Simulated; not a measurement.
Single-point calculation, with input and output: NaLiZnS₂

NaLiZnS₂ (P3m1, 5 atoms in the cell), computed with DFT PBEsol, scalar-relativistic, plane waves, PAW, no spin polarisation.

The structure derives from a Materials Project entry. Figures and captions count atoms from 1; the log counts them from 0 in places.

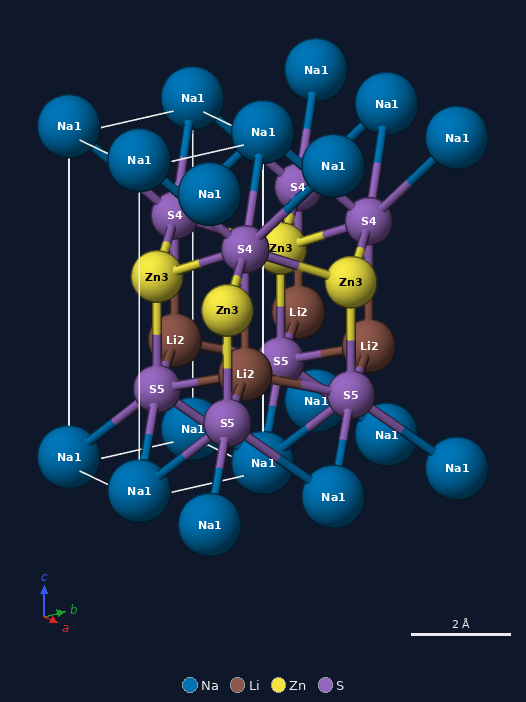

**Figure 1.** The structure (ball-and-stick view of the cell of the calculation, repeated 2 × 2 × 1, seen slightly off an axis; atoms are numbered from 1 in the order of the input). An atom can appear more than once, as a periodic image.

## Results in brief

| quantity | value |
| --- | --- |
| outcome | converged |
| space group (tolerance 0.01 Å) | P3m1 (156) |
| electrons treated | 36 |
| free energy | −6734.9597 eV |
| Fermi energy | 4.881 eV |
| gap on the k-point mesh | 1.70 eV |
| pressure | −2.09 GPa |
| largest force (length of the vector) | 0.147 eV/Å |
| hardware | 2 threads of Arm Neoverse N1, 98 GiB of memory available, shared host |
| wall time | 43 s (CPU time 83 s) |
| peak memory | 0.42 GiB |

## The input
```yaml
crystal:
  lattice:
    - [3.9820562985, 0.0, 0.0]
    - [-1.9910281493, 3.4485619138, 0.0]
    - [0.0, 0.0, 6.82385]
  atoms:
    - { symbol: Na, position: [0.0, 0.0, 0.026164] }
    - { symbol: Li, position: [0.33333333, 0.66666667, 0.356647] }
    - { symbol: Zn, position: [0.66666667, 0.33333333, 0.611634] }
    - { symbol: S, position: [0.33333333, 0.66666667, 0.733812] }
    - { symbol: S, position: [0.66666667, 0.33333333, 0.271743] }
basis:
  ecutwfc: 500
  fft_grid_basis: typed
kpoints:
  mp_grid: { grid: [9, 9, 4] }
hamiltonian:
  xc: pbesol
  pseudopotentials: { kind: paw }
scf:
  occupations: { method: gaussian, width: 0.05 }
output:
  forces: true
  stress: true
  eigenvalues: true
  bader: true
  write_density: true
  volumetric_format: npy
  elf: true
```

Run as:
```bash
dft run input.yaml --threads 2 --pin off --max-ram 4096MiB --backend cpu --events-out ev --progress --plain --runs-dir out
```

## What the program printed
```
Engine: dft, aarch64-unknown-linux-gnu
Pseudopotentials: kind: paw
Pseudopotential: Na, paw, valence charge 9, recommended cutoff 420 eV (normal), Na.paw
Pseudopotential: Li, paw, valence charge 3, recommended cutoff 420 eV (normal), Li.paw
Pseudopotential: Zn, paw, valence charge 12, recommended cutoff 420 eV (normal), Zn.paw
Pseudopotential: S, paw, valence charge 6, recommended cutoff 420 eV (normal), S.paw
Functional definition: PBEsol
  exchange = pbesol_x
  correlation = pbesol_c
Crystal: 5 atoms, lattice volume = 93.708 Å³
Basis set: ecut = 500 eV, 2383 PW (Γ), exchange–correlation on 60×60×100 points (8 copies of the dense FFT grid, shifted against one another)
Bands: 23, of which v1, the nominal top of the filled ones, is band 18 counted from 1 (17 counted from 0)
Symmetry: 6 space group operations
Space group: P3m1 (ITA 156), of the structure as read, at distance tolerance 4.5e-5 Å
k-points: 43 of 324 (time reversal used)
Non-local potential: Na, projectors of the file, l = 0: 3, l = 1: 2, l = 2: 1
Non-local potential: Li, projectors of the file, l = 0: 3, l = 1: 2, l = 2: 1
Non-local potential: Zn, projectors of the file, l = 0: 2, l = 1: 2, l = 2: 3, l = 3: 1
Non-local potential: S, projectors of the file, l = 0: 2, l = 1: 2, l = 2: 2
PAW form: soft (Blöchl's): semilocal exchange-correlation on the pseudo side does not see the compensation charge
PAW frozen core: Na, regenerated for the run's functional, and the local potential with it (the file was generated under x = pbe(κ = 0.804, μ = 0.2195149727645171), c = pbe(β = 0.06672455060314922))
PAW frozen core: Zn, regenerated for the run's functional, and the local potential with it (the file was generated under x = pbe(κ = 0.804, μ = 0.2195149727645171), c = pbe(β = 0.06672455060314922))
PAW frozen core: S, regenerated for the run's functional, and the local potential with it (the file was generated under x = pbe(κ = 0.804, μ = 0.2195149727645171), c = pbe(β = 0.06672455060314922))
PAW one-centre angular grid: Na, 110 points (default); XC on 64 Gauss nodes
PAW one-centre angular grid: Li, 110 points (default); XC on 64 Gauss nodes
PAW one-centre angular grid: Zn, 590 points (default); XC on 64 Gauss nodes
PAW one-centre angular grid: S, 110 points (default); XC on 64 Gauss nodes
Initial density: superposition of atomic densities (neutral atoms: chi_scale 0, normalization atom), corrected by the library's trained network
Initial wavefunctions: pseudopotential atomic-orbital guess
Functional: x = pbesol(κ = 0.804, μ = 0.12345679012345678), c = pbesol(β = 0.046)
SCF iter   1: F=—  HF=-6734.969217 eV  |F-HF|=—  |Δ(HF+E_count)|=         —  Δρ=4.38e-3  dr2=2.59e-2  ethr=1.77e-3  ⟨swp⟩=6.0  Hψ=4980  notcnv=0
preconditioner: auto → Resta (q_TF=auto, 2.326 Å⁻¹)  ε∞=4.5  [insulator: Δε(μ)=1.700 eV  Ē_g=10.433 eV  σ=0.050 eV  W_gap=1.00  n_scr=22 (ndim 8)  ℏωp=19.6 eV  f_vac=0.008  D(μ)=0.00/eV (n_scr^D=0)  ε∞_Penn≈4.5]
SCF iter   2: F=—  HF=-6734.960895 eV  |F-HF|=—  |Δ(HF+E_count)|=   8.32e-3  Δρ=1.70e-3  dr2=4.83e-3  ethr=7.20e-5  ⟨swp⟩=2.0  Hψ=1934  notcnv=0  defer=22
SCF iter   3: F=—  HF=-6734.960074 eV  |F-HF|=—  |Δ(HF+E_count)|=   8.21e-4  Δρ=1.23e-3  dr2=1.19e-3  ethr=1.34e-5  ⟨swp⟩=2.0  Hψ=1553  notcnv=0  defer=22
SCF iter   4: F=—  HF=-6734.959627 eV  |F-HF|=—  |Δ(HF+E_count)|=   4.47e-4  Δρ=3.91e-4  dr2=1.87e-4  ethr=3.30e-6  ⟨swp⟩=2.0  Hψ=1255  notcnv=0  defer=22
SCF iter   5: F=—  HF=-6734.959648 eV  |F-HF|=—  |Δ(HF+E_count)|=   2.08e-5  Δρ=8.43e-5  dr2=1.26e-5  ethr=5.18e-7  ⟨swp⟩=3.0  Hψ=1634  notcnv=0  defer=22
SCF iter   6: F=—  HF=-6734.959667 eV  |F-HF|=—  |Δ(HF+E_count)|=   1.93e-5  Δρ=3.31e-5  dr2=1.21e-6  ethr=3.50e-8  ⟨swp⟩=2.3  Hψ=1546  notcnv=0  defer=22
SCF iter   7: F=—  HF=-6734.959668 eV  |F-HF|=—  |Δ(HF+E_count)|=   7.65e-7  Δρ=8.78e-6  dr2=1.05e-7  ethr=3.35e-9  ⟨swp⟩=2.9  Hψ=1635  notcnv=0  defer=23
SCF iter   8: F=-6734.959668 eV  HF=-6734.959668 eV  |F-HF|=2.98e-10  |Δ(HF+E_count)|=   5.59e-8  Δρ=3.87e-6  dr2=1.27e-8  ethr=2.78e-10  ⟨swp⟩=8.0  Hψ=4390  notcnv=0
SCF 1 converged in 8 iterations: F = -6734.959668 eV  dr2 = 1.27e-8
  greatest PAW one-centre occupation: 1.000 electrons in one spin orbital (limit 2), on the Li atom at site 1 (counted from 0), in its partial waves of l = 0
```

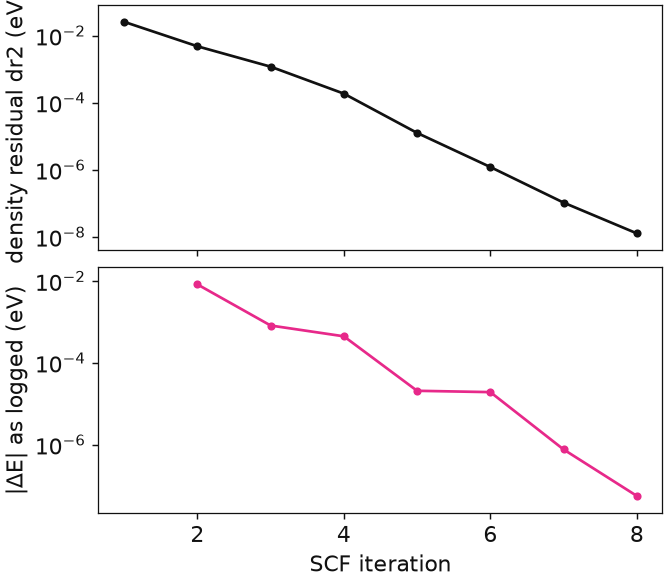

**Figure 2.** Convergence of the self-consistent field: density residual dr2 and size of the energy change against the SCF iteration. The residual falls at every step.

```
SCF converged after 8 iterations
Free energy (F): -6734.959668 eV
Harris-Foulkes:  -6734.959668 eV  (|F-HF|=2.98e-10)
Internal energy: -6734.959668 eV  (E = F + TS)
E sigma→0 (E₀):  -6734.959668 eV
Fermi energy:    4.880626 eV
--- Per-component energies (eV) ---
  E_band       = -305.085625
  E_kinetic    = 488.138868
  E_local      = -3683.105583  (includes V_loc(G=0)·N_el)
  E_nonlocal   = 756.231648
  E_hartree    = 1442.045722
  E_xc         = -377.603741
  E_vxc        = -291.596711  (∫ρ·V_xc dr)
  E_paw        = -3233.484294  (= ΣΔE_a)
  E_vpaw       = -458.846190  (= ΣTr[D̂ρ^β])
  E_aug_tail   = -0.000156  (compensation charges beyond the density's cutoff)
  E_ewald      = -2128.158080
  E_core_change = 0.975947  (= ΣΔE_core)
  E_smearing   = -0.000000  (= −TS)
  E_closure    = 0.000000  (closes the sum)
  Σ components = -6734.959668   (vs F -6734.959668, Δ=0.00e0)
--- Forces (eV/Å), atoms counted from 1 ---
  atom   1  Na     0.00000000     0.00000000     0.00729182
  atom   2  Li    -0.00000000    -0.00000000     0.01975436
  atom   3  Zn     0.00000000     0.00000000    -0.01791520
  atom   4  S      0.00000000    -0.00000000    -0.14749496
  atom   5  S      0.00000000    -0.00000000     0.13842065
  max |Σ_I F_I| component: 5.67e-5 eV/Å
--- Stress (GPa, compression-positive) ---
       -2.203990       0.000000       0.000000
        0.000000      -2.203990       0.000000
        0.000000       0.000000      -1.875172
  P = ⅓ Tr σ = -2.0944 GPa (-20.944 kbar)
--- Band table (eV; the first three rows and the last of 43) ---
  k-point 0: bands = ["-46.2911", "-39.3548", "-18.3773", "-18.3739", "-18.3739", "-8.2396", "-6.9936", "-2.1776", "-2.1776", "-1.9598", "-1.8937", "-1.8937", "-0.0301", "3.1760", "3.1760", "3.7647", "4.0305", "4.0305", "5.7297", "8.7301", "10.2301", "10.2301", "10.7893"]
  k-point 1: bands = ["-46.2911", "-39.3548", "-18.3773", "-18.3739", "-18.3739", "-8.2165", "-7.0332", "-2.1777", "-2.1777", "-2.0068", "-1.8940", "-1.8940", "0.2767", "3.1166", "3.2055", "3.2055", "3.9936", "3.9936", "6.1878", "8.9649", "10.1864", "10.1864", "10.5998"]
  k-point 2: bands = ["-46.2911", "-39.3548", "-18.3773", "-18.3739", "-18.3739", "-8.1919", "-7.0741", "-2.1778", "-2.1778", "-2.0470", "-1.8942", "-1.8942", "0.6842", "2.4845", "3.2379", "3.2379", "3.9536", "3.9536", "6.5085", "9.3566", "10.1507", "10.1507", "10.4929"]
  k-point 42: bands = ["-46.2905", "-39.3538", "-18.3870", "-18.3858", "-18.3725", "-7.5253", "-6.7662", "-2.0913", "-1.9647", "-1.9310", "-1.9019", "-1.6626", "-0.5363", "0.8247", "1.8470", "2.2049", "2.8317", "3.1407", "8.3018", "9.1591", "9.5771", "10.2094", "10.8970"]
--- Bader charges: 5 sites ---
  site symbol  charge [e]  shift [e]
     0     Na      0.8466     0.0001
     1     Li      0.8578     0.0007
     2     Zn      0.7869     0.0007
     3      S     -1.0970     0.0000
     4      S     -1.3942     0.0012
  estimated error of the sums over rays = 4.6e-4 e
```

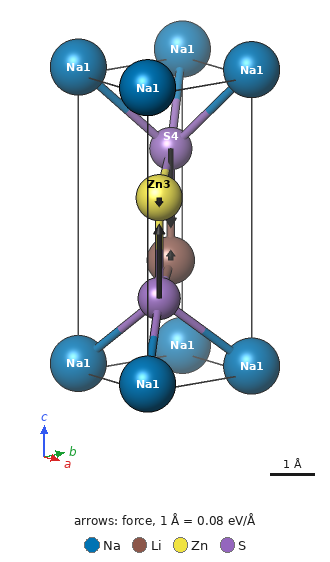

**Figure 3.** Forces on the atoms as black arrows (ball-and-stick view of the cell of the calculation, seen slightly off an axis; atoms are numbered from 1 in the order of the input); the smallest are left out. The largest act on S4 (0.15 eV/Å); S5 (0.14 eV/Å). The geometry is not a stationary point of this energy.

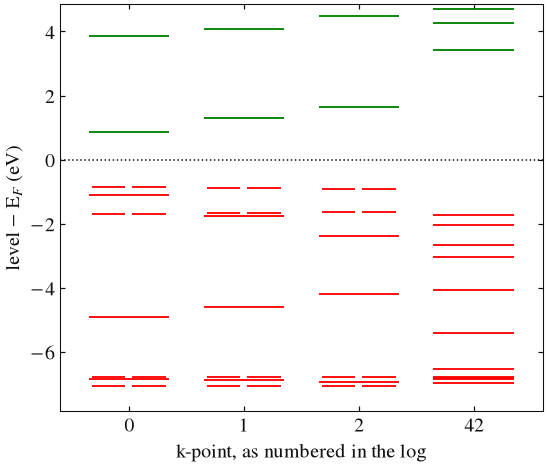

**Figure 4.** Kohn–Sham levels near the Fermi level (dotted) at the few k-points that the log prints; levels within 0.02 eV of each other stand side by side. Among these points the highest filled and lowest empty levels are 1.70 eV apart, which is the gap on the mesh.
